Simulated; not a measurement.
# Electron bands of CdS

Greenockite (CdS) (space group P6₃mc, No. 186), a = 4.150 Å and c = 6.737 Å. These bands were calculated with the PBE functional and spin–orbit coupling (a plane-wave cutoff of 420 eV and 9 × 9 × 4 k-points). Dots are the computed points. Zero is the top of the valence band.

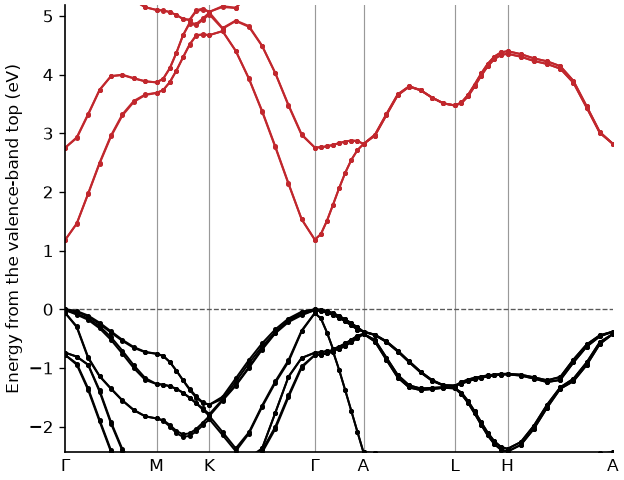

Both band edges lie at Γ on this path. The smallest gap on the path, 1.19 eV, is a vertical one to within 0.01 eV. PBE as a rule gives too small a gap, so the measured one is probably larger.

| point | highest filled (eV) | lowest empty (eV) | difference (eV) |
| --- | --- | --- | --- |
| Γ | 0.00 | 1.19 | 1.19 |
| M | −0.76 | 3.69 | 4.45 |
| K | −1.63 | 4.67 | 6.30 |
| A | −0.38 | 2.82 | 3.20 |
| L | −1.30 | 3.47 | 4.78 |
| H | −1.10 | 4.36 | 5.46 |

Run times and hardware (PBE, spin-orbit, CdS, 4 atoms, k-mesh 9×9×4, cutoff 420 eV), all on 2 threads of Intel Xeon Platinum 8488C (Sapphire Rapids), shared host:

| run | dense mesh | wall time |
| --- | --- | --- |
| SCF | – | 19 s |
| SCF, dense-mesh levels and bands, from a saved state | 18×18×8 | 2 min |
